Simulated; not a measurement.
# Geometry relaxation, with input and output: Ta16Si (part 1 of 2)

The run: geometry relaxation of Ta16Si (slab, 17 atoms in the cell). Method and program: DFT PBE, scalar-relativistic, plane waves, PAW, PAW set soft_1, no spin polarisation.

The structure derives from an entry of the Crystallography Open Database. The input holds or restrains some coordinates. Forces given for the steps count only the free coordinates. Figures and captions count atoms from 1; the log counts them from 0 in places.

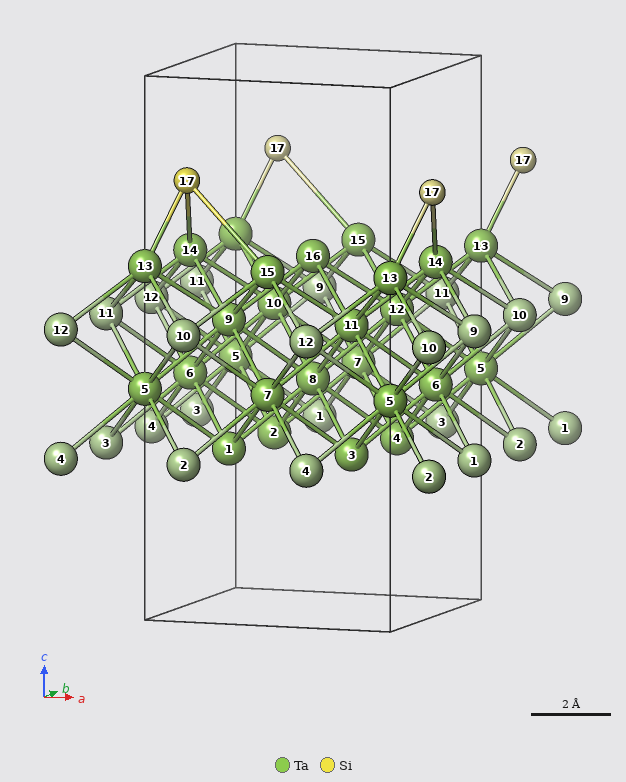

Figure 1. The structure as given in the input (ball-and-stick view of the cell of the calculation, with the vacuum cut short, seen slightly off an axis; neighbours outside the cell are drawn fainter; atoms are numbered from 1 in the order of the input). An atom can appear more than once, as a periodic image.

### Input file
```yaml
crystal:
  lattice:
    - [6.6379342679, 0.0, 0.0]
    - [0.0, 6.6379342679, 0.0]
    - [0.0, 0.0, 20.2996559574]
  atoms:
    - { symbol: Ta, position: [0.25, 0.25, 0.1970476745] }
    - { symbol: Ta, position: [0.25, 0.75, 0.1970476745] }
    - { symbol: Ta, position: [0.75, 0.25, 0.1970476745] }
    - { symbol: Ta, position: [0.75, 0.75, 0.1970476745] }
    - { symbol: Ta, position: [0.0, 0.0, 0.278797019] }
    - { symbol: Ta, position: [0.0, 0.5, 0.278797019] }
    - { symbol: Ta, position: [0.5, 0.0, 0.278797019] }
    - { symbol: Ta, position: [0.5, 0.5, 0.278797019] }
    - { symbol: Ta, position: [0.25, 0.25, 0.3599139064] }
    - { symbol: Ta, position: [0.25, 0.75, 0.3599139064] }
    - { symbol: Ta, position: [0.75, 0.25, 0.3599139064] }
    - { symbol: Ta, position: [0.75, 0.75, 0.3599139064] }
    - { symbol: Ta, position: [0.0, 0.0, 0.4334879357] }
    - { symbol: Ta, position: [0.0, 0.5, 0.4334879357] }
    - { symbol: Ta, position: [0.5, 0.0, 0.4334879357] }
    - { symbol: Ta, position: [0.5, 0.5, 0.4334879357] }
    - { symbol: Si, position: [0.125, 0.125, 0.5381443213] }
basis:
  ecutwfc: 420
kpoints:
  mp_grid: { grid: [4, 4, 1] }
hamiltonian:
  xc: pbe
  pseudopotentials: { kind: paw, paw: { folder: soft_1 } }
scf:
  occupations: { method: gaussian, width: 0.1 }
output:
  forces: true
  eigenvalues: true
relax:
  adjacent_minimum: "off"
  f_tol: 0.025
  max_steps: 16
  constraints:
    - { sites: [0, 1, 2, 3, 4, 5, 6, 7, 8, 9, 10, 11, 12, 13, 14, 15] }
    - { sites: [16], fix: xy }
efield:
  axis: 3
  dipole_correction: true
  ramp_width: 0.04
```

Launched with:
```bash
dft run input.yaml --threads 8 --pin off --max-ram 22528MiB --backend cpu --events-out ev --progress --plain --runs-dir out
```

### Output
```
Engine: dft, aarch64-unknown-linux-gnu
Pseudopotentials: kind: paw
Pseudopotential: Ta, paw, valence charge 13, recommended cutoff 420 eV (normal), [file]
Pseudopotential: Si, paw, valence charge 4, recommended cutoff 420 eV (normal), [file]
Functional definition: PBE
  parameter kappa = 0.804
  parameter beta = 0.06672455060314922
  exchange = pbe_x(kappa = kappa, mu = beta*pi^2/3)
  correlation = pbe_c(beta = beta)
Crystal: 17 atoms, lattice volume = 894.447 Å³
Basis set: ecut = 420 eV, 17475 PW (Γ), exchange–correlation on 90×90×288 points (8 copies of the dense FFT grid, shifted against one another)
Bands: 128, of which v1, the nominal top of the filled ones, is band 106 counted from 1 (105 counted from 0)
Symmetry: 2 space group operations
Space group: Cm (ITA 8), of the structure as read, at distance tolerance 9.6e-5 Å
k-points: 7 of 16 (time reversal used)
Non-local potential: Ta, projectors of the file, l = 0: 3, l = 1: 2, l = 2: 2, l = 3: 1
Non-local potential: Si, projectors of the file, l = 0: 2, l = 1: 2, l = 2: 1
PAW form: soft (Blöchl's): semilocal exchange-correlation on the pseudo side does not see the compensation charge
PAW one-centre angular grid: Ta, 590 points (default); XC on 64 Gauss nodes
PAW one-centre angular grid: Si, 110 points (default); XC on 64 Gauss nodes
Initial density: superposition of atomic densities (neutral atoms: chi_scale 0, normalization atom)
Initial wavefunctions: pseudopotential atomic-orbital guess
Functional: x = pbe(κ = 0.804, μ = 0.2195149727645171), c = pbe(β = 0.06672455060314922)
SCF iter   1: F=—  HF=-159569.096977 eV  |F-HF|=—  |Δ(HF+E_count)|=         —  Δρ=4.63e-2  dr2=1.88e2  ethr=3.10e-3  p=-0.000 e·Å  D=-5.62e-7 V/Å  ΔV_dip=0.00 eV  dr2_dipole=2.36e0  V_vac-E_F(+/−)=6.76/6.76 eV  ⟨swp⟩=9.4  Hψ=4546  notcnv=0
efield: sawtooth ramp at fractional position 0.8476 (placed from the atoms, in the widest stretch of the axis that holds none; the zero of the levels goes with the place), width 0.0400; the density the first Hamiltonian is built on has a dipole p = -0.000 e·Å; the dipole correction subtracts the counter field D = -5.62e-7 V/Å, which shifts the + side's vacuum level by +0.00 eV against the − side's; the planar-averaged density in the ramp window peaks in size at 2.4e-6 e/Å³
preconditioner: auto → LDOS  [metal: Δε(μ)=0.007 eV  Ē_g=4.227 eV  σ=0.100 eV  W_gap=0.04  n_scr=160 (ndim 8)  ℏωp=11.4 eV  f_vac=0.527  D(μ)=17.17/eV (n_scr^D=92)  β→1.0]
SCF iter   2: F=—  HF=-159584.158629 eV  |F-HF|=—  |Δ(HF+E_count)|=    1.51e1  Δρ=7.15e-2  dr2=1.06e3  ethr=3.10e-3  p=-1.710 e·Å  D=-3.46e-1 V/Å  ΔV_dip=7.02 eV  dr2_dipole=5.07e2  V_vac-E_F(+/−)=5.29/-1.73 eV  ⟨swp⟩=14.3  Hψ=5570  notcnv=0  defer=74  recentre
SCF iter   3: F=—  HF=-159556.192622 eV  |F-HF|=—  |Δ(HF+E_count)|=    2.80e1  Δρ=2.67e-2  dr2=6.56e1  ethr=3.10e-3  p=-0.153 e·Å  D=-3.09e-2 V/Å  ΔV_dip=0.63 eV  dr2_dipole=4.85e0  V_vac-E_F(+/−)=6.01/5.41 eV  ⟨swp⟩=11.1  Hψ=4700  notcnv=0  defer=62
SCF iter   4: F=—  HF=-159551.703973 eV  |F-HF|=—  |Δ(HF+E_count)|=    4.49e0  Δρ=4.76e-3  dr2=1.46e0  ethr=3.10e-3  p=0.470 e·Å  D=9.51e-2 V/Å  ΔV_dip=-1.93 eV  dr2_dipole=8.74e-1  V_vac-E_F(+/−)=4.94/6.85 eV  ⟨swp⟩=5.7  Hψ=1662  notcnv=0  defer=61
SCF iter   5: F=—  HF=-159551.463540 eV  |F-HF|=—  |Δ(HF+E_count)|=   2.40e-1  Δρ=2.11e-3  dr2=2.38e-1  ethr=6.88e-4  p=0.174 e·Å  D=3.52e-2 V/Å  ΔV_dip=-0.71 eV  dr2_dipole=8.98e-2  V_vac-E_F(+/−)=4.83/5.53 eV  ⟨swp⟩=4.1  Hψ=1350  notcnv=0  defer=60
SCF iter   6: F=—  HF=-159551.440192 eV  |F-HF|=—  |Δ(HF+E_count)|=   2.33e-2  Δρ=1.48e-3  dr2=9.46e-2  ethr=1.12e-4  p=-0.143 e·Å  D=-2.90e-2 V/Å  ΔV_dip=0.59 eV  dr2_dipole=6.46e-3  V_vac-E_F(+/−)=4.63/4.04 eV  ⟨swp⟩=4.3  Hψ=1369  notcnv=0  defer=59
SCF iter   7: F=—  HF=-159551.432966 eV  |F-HF|=—  |Δ(HF+E_count)|=   7.23e-3  Δρ=3.74e-4  dr2=2.91e-2  ethr=4.46e-5  p=-0.210 e·Å  D=-4.25e-2 V/Å  ΔV_dip=0.86 eV  dr2_dipole=1.86e-2  V_vac-E_F(+/−)=4.58/3.73 eV  ⟨swp⟩=2.7  Hψ=1249  notcnv=0  defer=54
SCF iter   8: F=—  HF=-159551.430634 eV  |F-HF|=—  |Δ(HF+E_count)|=   2.33e-3  Δρ=1.79e-4  dr2=7.20e-3  ethr=1.37e-5  p=-0.176 e·Å  D=-3.56e-2 V/Å  ΔV_dip=0.72 eV  dr2_dipole=3.76e-3  V_vac-E_F(+/−)=4.58/3.86 eV  ⟨swp⟩=2.1  Hψ=1014  notcnv=0  defer=54
SCF iter   9: F=—  HF=-159551.430538 eV  |F-HF|=—  |Δ(HF+E_count)|=   9.59e-5  Δρ=6.22e-5  dr2=5.43e-4  ethr=3.40e-6  p=-0.154 e·Å  D=-3.11e-2 V/Å  ΔV_dip=0.63 eV  dr2_dipole=3.53e-4  V_vac-E_F(+/−)=4.58/3.95 eV  ⟨swp⟩=2.1  Hψ=1153  notcnv=0  defer=54
SCF iter  10: F=—  HF=-159551.430962 eV  |F-HF|=—  |Δ(HF+E_count)|=   4.24e-4  Δρ=2.69e-5  dr2=3.04e-5  ethr=2.56e-7  p=-0.139 e·Å  D=-2.82e-2 V/Å  ΔV_dip=0.57 eV  dr2_dipole=4.42e-6  V_vac-E_F(+/−)=4.58/4.01 eV  ⟨swp⟩=3.4  Hψ=1283  notcnv=0  defer=54
SCF iter  11: F=-159551.430963 eV  HF=-159551.430965 eV  |F-HF|=2.10e-6  |Δ(HF+E_count)|=   3.01e-6  Δρ=8.85e-6  dr2=2.85e-6  ethr=7.37e-9  p=-0.138 e·Å  D=-2.80e-2 V/Å  ΔV_dip=0.57 eV  dr2_dipole=5.33e-7  V_vac-E_F(+/−)=4.58/4.02 eV  ⟨swp⟩=22.1  Hψ=5280  notcnv=0
WARN: efield: at this solve's end the planar-averaged density reaches 1.04e-5 e/Å³ inside the ramp window [0.7983, 0.9369] (bound 1e-5 e/Å³), and -1.35e-6 e/Å³ on another of its planes; the window's nearer edge stands 5.28 Å from this solve's nearest atom along the axis. Its work functions, free energy, forces, stress, dipole, levels and responses can be off, and this figure does not tell by how much. A short vacuum, a low `basis.ecutwfc` or `basis.ecutrho_ratio` and negative occupations (`scf.occupations.method`) can put density there. See the manual's quickstart, § The vacuum guard
SCF 1 converged in 11 iterations: F = -159551.430963 eV  dr2 = 2.85e-6
  greatest PAW one-centre occupation: 0.999 electrons in one spin orbital (limit 2), on the Ta atom at site 6 (counted from 0), in its partial waves of l = 0
relax step   1: F+E_penalty+E_count = -159551.43096335 eV  Δ(F+E_penalty+E_count) = +0.000e0 eV  max|allowed force component| = 6.205e-1 eV/Å  Δτ_max = 0.0000 Å  (11 SCF iters, dr2 threshold 1.56e-5 eV, accepted)
Initial density: handed on by an earlier stage of this run
Initial wavefunctions: those handed on with the density
iter 1 solved again at ethr=6.75e-5 eV; its pass at ethr=3.10e-3 eV (dr2=1.43e-1 eV) is discarded
SCF iter   1: F=—  HF=-159551.466808 eV  |F-HF|=—  |Δ(HF+E_count)|=         —  Δρ=1.92e-3  dr2=1.56e-1  ethr=6.75e-5  p=-0.138 e·Å  D=-2.80e-2 V/Å  ΔV_dip=0.57 eV  dr2_dipole=2.50e-2  V_vac-E_F(+/−)=4.60/4.03 eV  ⟨swp⟩=2.0  Hψ=2264  notcnv=0  defer=43
efield: sawtooth ramp at fractional position 0.8476 (handed on by an earlier solve), width 0.0400; the density the first Hamiltonian is built on has a dipole p = -0.138 e·Å; the dipole correction subtracts the counter field D = -2.80e-2 V/Å, which shifts the + side's vacuum level by +0.57 eV against the − side's; the planar-averaged density in the ramp window peaks in size at 1.0e-5 e/Å³
preconditioner: auto → LDOS  [metal: Δε(μ)=0.026 eV  Ē_g=3.322 eV  σ=0.100 eV  W_gap=0.15  n_scr=160 (ndim 8)  ℏωp=11.4 eV  f_vac=0.532  D(μ)=13.85/eV (n_scr^D=74)  β→1.0]
SCF iter   2: F=—  HF=-159551.454001 eV  |F-HF|=—  |Δ(HF+E_count)|=   1.28e-2  Δρ=7.86e-4  dr2=1.26e-2  ethr=6.75e-5  p=-0.131 e·Å  D=-2.65e-2 V/Å  ΔV_dip=0.54 eV  dr2_dipole=8.24e-6  V_vac-E_F(+/−)=4.56/4.02 eV  ⟨swp⟩=2.0  Hψ=1149  notcnv=0  defer=43
SCF iter   3: F=—  HF=-159551.453022 eV  |F-HF|=—  |Δ(HF+E_count)|=   9.79e-4  Δρ=2.59e-4  dr2=1.94e-3  ethr=5.93e-6  p=-0.133 e·Å  D=-2.69e-2 V/Å  ΔV_dip=0.55 eV  dr2_dipole=4.09e-5  V_vac-E_F(+/−)=4.57/4.02 eV  ⟨swp⟩=3.0  Hψ=1547  notcnv=0  defer=43
SCF iter   4: F=—  HF=-159551.452684 eV  |F-HF|=—  |Δ(HF+E_count)|=   3.39e-4  Δρ=6.91e-5  dr2=1.53e-4  ethr=9.14e-7  p=-0.131 e·Å  D=-2.64e-2 V/Å  ΔV_dip=0.54 eV  dr2_dipole=2.42e-6  V_vac-E_F(+/−)=4.56/4.02 eV  ⟨swp⟩=2.0  Hψ=1392  notcnv=0  defer=43
SCF iter   5: F=—  HF=-159551.452683 eV  |F-HF|=—  |Δ(HF+E_count)|=   4.28e-7  Δρ=2.82e-5  dr2=2.52e-5  ethr=7.20e-8  p=-0.129 e·Å  D=-2.62e-2 V/Å  ΔV_dip=0.53 eV  dr2_dipole=3.70e-11  V_vac-E_F(+/−)=4.55/4.02 eV  ⟨swp⟩=2.9  Hψ=1187  notcnv=0  defer=43
SCF iter   6: F=-159551.452683 eV  HF=-159551.452685 eV  |F-HF|=1.20e-6  |Δ(HF+E_count)|=   1.31e-6  Δρ=7.42e-6  dr2=1.82e-6  ethr=1.14e-8  p=-0.129 e·Å  D=-2.61e-2 V/Å  ΔV_dip=0.53 eV  dr2_dipole=3.87e-7  V_vac-E_F(+/−)=4.55/4.02 eV  ⟨swp⟩=15.1  Hψ=3836  notcnv=0
WARN: efield: at this solve's end the planar-averaged density reaches 1.04e-5 e/Å³ inside the ramp window [0.7983, 0.9369] (bound 1e-5 e/Å³), and -1.33e-6 e/Å³ on another of its planes; the window's nearer edge stands 5.28 Å from this solve's nearest atom along the axis. Its work functions, free energy, forces, stress, dipole, levels and responses can be off, and this figure does not tell by how much. A short vacuum, a low `basis.ecutwfc` or `basis.ecutrho_ratio` and negative occupations (`scf.occupations.method`) can put density there. See the manual's quickstart, § The vacuum guard
SCF 2 converged in 6 iterations: F = -159551.452683 eV  dr2 = 1.82e-6
relax step   2: F+E_penalty+E_count = -159551.45268341 eV  Δ(F+E_penalty+E_count) = -2.172e-2 eV  max|allowed force component| = 1.999e-1 eV/Å  Δτ_max = 0.0943 Å  (6 SCF iters, dr2 threshold 2.41e-5 eV, accepted)
SCF iter   1: F=—  HF=-159551.455466 eV  |F-HF|=—  |Δ(HF+E_count)|=         —  Δρ=4.27e-4  dr2=7.56e-3  ethr=3.32e-5  p=-0.129 e·Å  D=-2.61e-2 V/Å  ΔV_dip=0.53 eV  dr2_dipole=1.14e-3  V_vac-E_F(+/−)=4.55/4.02 eV  ⟨swp⟩=2.0  Hψ=1308  notcnv=0  defer=7
efield: sawtooth ramp at fractional position 0.8476 (handed on by an earlier solve), width 0.0400; the density the first Hamiltonian is built on has a dipole p = -0.129 e·Å; the dipole correction subtracts the counter field D = -2.61e-2 V/Å, which shifts the + side's vacuum level by +0.53 eV against the − side's; the planar-averaged density in the ramp window peaks in size at 1.0e-5 e/Å³
preconditioner: auto → LDOS  [metal: Δε(μ)=0.022 eV  Ē_g=3.317 eV  σ=0.100 eV  W_gap=0.12  n_scr=160 (ndim 8)  ℏωp=11.4 eV  f_vac=0.532  D(μ)=14.40/eV (n_scr^D=74)  β→1.0]
SCF iter   2: F=—  HF=-159551.454819 eV  |F-HF|=—  |Δ(HF+E_count)|=   6.47e-4  Δρ=1.71e-4  dr2=5.11e-4  ethr=3.57e-6  p=-0.130 e·Å  D=-2.63e-2 V/Å  ΔV_dip=0.53 eV  dr2_dipole=6.27e-8  V_vac-E_F(+/−)=4.55/4.02 eV  ⟨swp⟩=2.6  Hψ=1332  notcnv=0  defer=7
SCF iter   3: F=—  HF=-159551.454732 eV  |F-HF|=—  |Δ(HF+E_count)|=   8.70e-5  Δρ=5.86e-5  dr2=9.67e-5  ethr=2.41e-7  p=-0.130 e·Å  D=-2.62e-2 V/Å  ΔV_dip=0.53 eV  dr2_dipole=5.88e-6  V_vac-E_F(+/−)=4.55/4.02 eV  ⟨swp⟩=3.0  Hψ=1557  notcnv=0  defer=7
SCF iter   4: F=—  HF=-159551.454714 eV  |F-HF|=—  |Δ(HF+E_count)|=   1.79e-5  Δρ=1.59e-5  dr2=7.10e-6  ethr=4.56e-8  p=-0.130 e·Å  D=-2.63e-2 V/Å  ΔV_dip=0.53 eV  dr2_dipole=1.46e-9  V_vac-E_F(+/−)=4.55/4.02 eV  ⟨swp⟩=2.1  Hψ=1343  notcnv=0  defer=7
SCF iter   5: F=-159551.454714 eV  HF=-159551.454715 eV  |F-HF|=6.69e-7  |Δ(HF+E_count)|=   9.05e-7  Δρ=6.81e-6  dr2=1.28e-6  ethr=1.18e-9  p=-0.130 e·Å  D=-2.64e-2 V/Å  ΔV_dip=0.54 eV  dr2_dipole=1.04e-8  V_vac-E_F(+/−)=4.56/4.02 eV  ⟨swp⟩=12.1  Hψ=3782  notcnv=0
WARN: efield: at this solve's end the planar-averaged density reaches 1.04e-5 e/Å³ inside the ramp window [0.7983, 0.9369] (bound 1e-5 e/Å³), and -1.33e-6 e/Å³ on another of its planes; the window's nearer edge stands 5.28 Å from this solve's nearest atom along the axis. Its work functions, free energy, forces, stress, dipole, levels and responses can be off, and this figure does not tell by how much. A short vacuum, a low `basis.ecutwfc` or `basis.ecutrho_ratio` and negative occupations (`scf.occupations.method`) can put density there. See the manual's quickstart, § The vacuum guard
SCF 3 converged in 5 iterations: F = -159551.454714 eV  dr2 = 1.28e-6
relax step   3: F+E_penalty+E_count = -159551.45471444 eV  Δ(F+E_penalty+E_count) = -2.031e-3 eV  max|allowed force component| = 5.535e-3 eV/Å  Δτ_max = 0.0200 Å  (5 SCF iters, dr2 threshold 2.50e-6 eV, accepted)
iter 1 solved again at ethr=6.00e-10 eV; its pass at ethr=3.10e-3 eV (dr2=1.27e-6 eV) is discarded
SCF iter   1: F=—  HF=-159551.454716 eV  |F-HF|=—  |Δ(HF+E_count)|=         —  Δρ=6.79e-6  dr2=1.27e-6  ethr=6.00e-10  p=-0.130 e·Å  D=-2.64e-2 V/Å  ΔV_dip=0.54 eV  dr2_dipole=1.14e-8  V_vac-E_F(+/−)=4.56/4.02 eV  ⟨swp⟩=1.0  Hψ=2128  notcnv=0
efield: sawtooth ramp at fractional position 0.8476 (handed on by an earlier solve), width 0.0400; the density the first Hamiltonian is built on has a dipole p = -0.130 e·Å; the dipole correction subtracts the counter field D = -2.64e-2 V/Å, which shifts the + side's vacuum level by +0.54 eV against the − side's; the planar-averaged density in the ramp window peaks in size at 1.0e-5 e/Å³
preconditioner: auto → LDOS  [metal: Δε(μ)=0.023 eV  Ē_g=3.317 eV  σ=0.100 eV  W_gap=0.13  n_scr=160 (ndim 8)  ℏωp=11.4 eV  f_vac=0.532  D(μ)=14.31/eV (n_scr^D=74)  β→1.0]
SCF iter   2: F=—  HF=-159551.454715 eV  |F-HF|=—  |Δ(HF+E_count)|=   2.81e-7  Δρ=6.53e-6  dr2=1.80e-6  ethr=6.00e-10  p=-0.131 e·Å  D=-2.64e-2 V/Å  ΔV_dip=0.54 eV  dr2_dipole=1.26e-10  V_vac-E_F(+/−)=4.56/4.02 eV  ⟨swp⟩=2.0  Hψ=1347  notcnv=0
SCF iter   3: F=-159551.454715 eV  HF=-159551.454715 eV  |F-HF|=2.47e-8  |Δ(HF+E_count)|=   1.81e-7  Δρ=1.16e-6  dr2=4.43e-8  ethr=4.72e-11  p=-0.131 e·Å  D=-2.64e-2 V/Å  ΔV_dip=0.54 eV  dr2_dipole=6.66e-10  V_vac-E_F(+/−)=4.56/4.02 eV  ⟨swp⟩=4.0  Hψ=3667  notcnv=0
WARN: efield: at this solve's end the planar-averaged density reaches 1.04e-5 e/Å³ inside the ramp window [0.7983, 0.9369] (bound 1e-5 e/Å³), and -1.33e-6 e/Å³ on another of its planes; the window's nearer edge stands 5.28 Å from this solve's nearest atom along the axis. Its work functions, free energy, forces, stress, dipole, levels and responses can be off, and this figure does not tell by how much. A short vacuum, a low `basis.ecutwfc` or `basis.ecutrho_ratio` and negative occupations (`scf.occupations.method`) can put density there. See the manual's quickstart, § The vacuum guard
SCF 4 converged in 3 iterations: F = -159551.454715 eV  dr2 = 4.43e-8
relax step   4: F+E_penalty+E_count = -159551.45471529 eV  Δ(F+E_penalty+E_count) = -8.494e-7 eV  max|allowed force component| = 5.317e-3 eV/Å  Δτ_max = 0.0000 Å  (3 SCF iters, accepted)
```

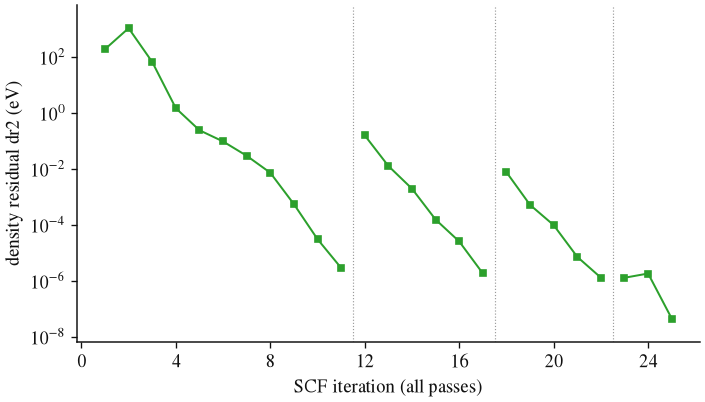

Figure 2. Convergence of the self-consistent field: density residual dr2 against the SCF iteration. The dotted lines part the SCF passes of the relaxation: geometry steps, rejected trials and re-solves on a re-selected basis. The passes take 11, 6, 5 and 3 iterations.

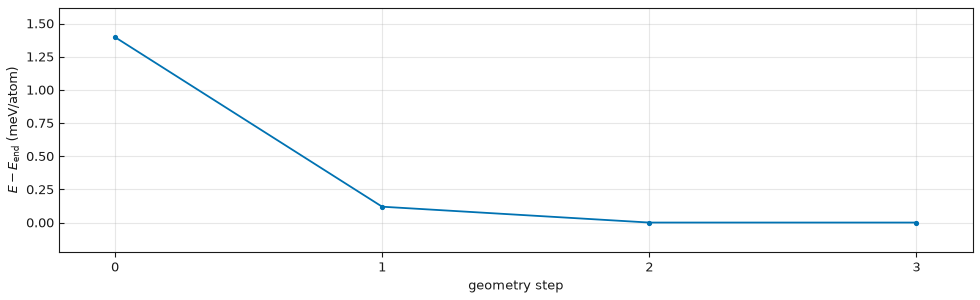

Figure 3. Progress of the restrained relaxation, step by step (the first geometry is step 0 here and step 1 in the log).

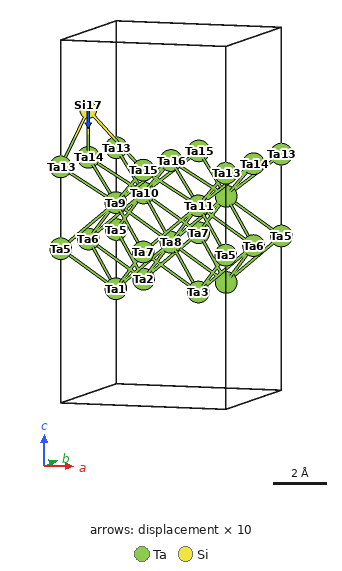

Figure 4. The starting structure with the displacements as blue arrows, magnified 10 times (ball-and-stick view of the cell of the calculation, with the vacuum cut short, seen slightly off an axis). Si17 moves most: 0.074 Å. Ta stays in place. The cell doesn't change. Among the contacts that change: Ta13–Si17 2.427 → 2.362 Å, Ta14–Si17 3.376 → 3.330 Å. The energy falls by 1.4 meV per atom in 3 geometry steps. Largest force component: 0.62 eV/Å at the start, 0.0053 eV/Å at the end. (Atoms are counted from 1 in the order of the input.)

```
SCF converged after 3 iterations
Free energy (F): -159551.454715 eV
Harris-Foulkes:  -159551.454715 eV  (|F-HF|=2.47e-8)
Internal energy: -159551.383165 eV  (E = F + TS)
E sigma→0 (E₀):  -159551.418940 eV
Entropy (-TS):   -0.071550 eV (-4.209 meV/atom)
Fermi energy:    3.616622 eV
Dipole field:    D = -0.026433 V/Å  (p = -0.130660 e·Å, saw-weighted, corrected)
Work function:   Φ+ = 4.5568 eV   Φ− = 4.0201 eV
Levels:          The Fermi level and band energies are counted from a zero that moves with the ramp; work functions are not
Vacuum region:   at the solve's end the planar-averaged density reaches 1.04e-5 e/Å³ inside the ramp window [0.7983, 0.9369] (bound 1e-5 e/Å³), and -1.33e-6 e/Å³ on another of its planes
```
